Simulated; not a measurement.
# The band structure of Al₂Pt

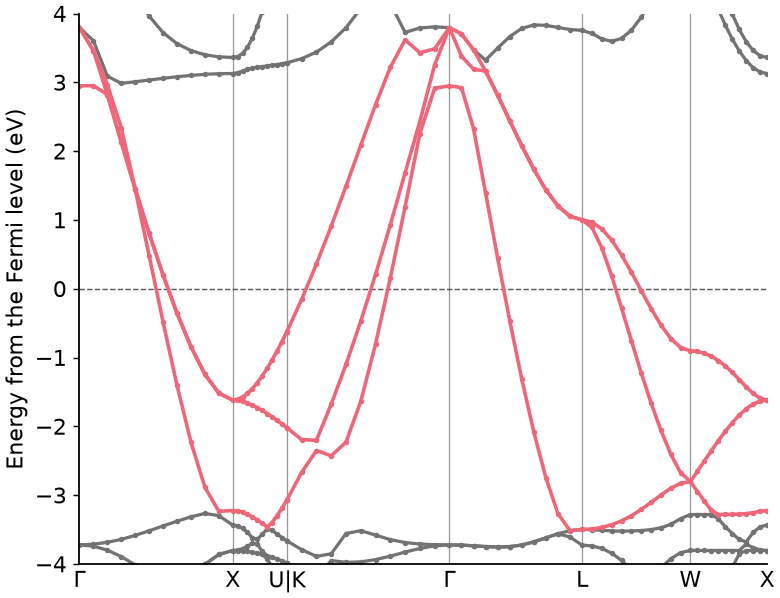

Al₂Pt (space group Fm3̄m, No. 225), with a = 5.910 Å. These bands were taken from a PBE calculation by the program (a plane-wave cutoff of 420 eV and 12 × 12 × 12 k-points). Dots are the computed points. Zero is the Fermi level.

Three bands cross the Fermi level on these lines, so there is no gap. The lowest of them runs from −3.51 eV between L and Γ (about 9 % of the way from L) to 2.95 eV between Γ and X (about 9 % of the way from Γ). Another, higher up, runs from −2.80 eV at W to 3.80 eV at Γ. The run leaves out spin–orbit coupling, which for Pt splits and shifts bands noticeably.

The run (SCF, bands and DOS, PBE, Al2Pt, 3 atoms, k-mesh 12×12×12, cutoff 420 eV, dense mesh 16×16×16) took 3.8 s on 4 threads of AMD EPYC 7B13 (Zen 3), shared host.
